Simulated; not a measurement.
# Zone-centre vibrations of BaThO₃

BaThO₃ in the orthorhombic space group Imma, a = 6.336 Å, b = 8.915 Å and c = 6.367 Å. The modes were computed with PBEsol by linear response (a plane-wave cutoff of 420 eV and 6 × 6 × 6 k-points). Each line is drawn with a width of 8 cm⁻¹, chosen for the plot; the lines are those of transverse modes, and the longitudinal ones of polar modes lie higher.

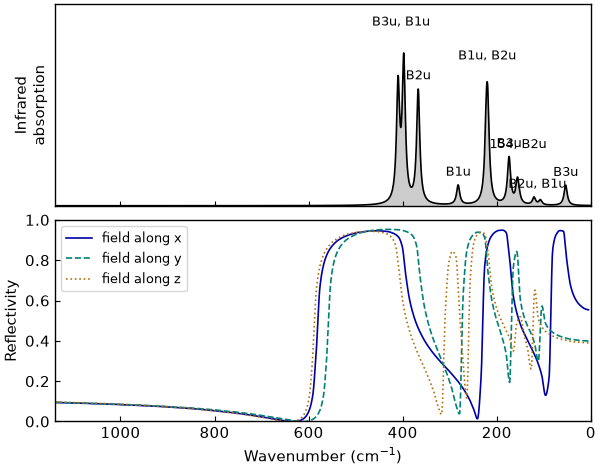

## Exercises

1. At which wavenumber is the strongest infrared line?
2. How many lines does the infrared spectrum show, counting those above 3 % of the strongest?

## Answers

1. 397.6 cm⁻¹.
2. 12, although there are 27 optical modes at the zone centre.

With the field along x more than 80 % of the light is reflected from about 50 to 80 cm⁻¹, from about 170 to 225 cm⁻¹ and from about 395 to 565 cm⁻¹: reststrahlen bands. The reflectivity treats each mode as an oscillator whose damping is assumed to be 2 % of its frequency.

Cost of the run (DFPT phonons, PBEsol, BaThO3, 10 atoms, k-mesh 6×6×6, cutoff 420 eV): 8.3 min of wall time on 8 threads of Arm Neoverse V1, shared host.
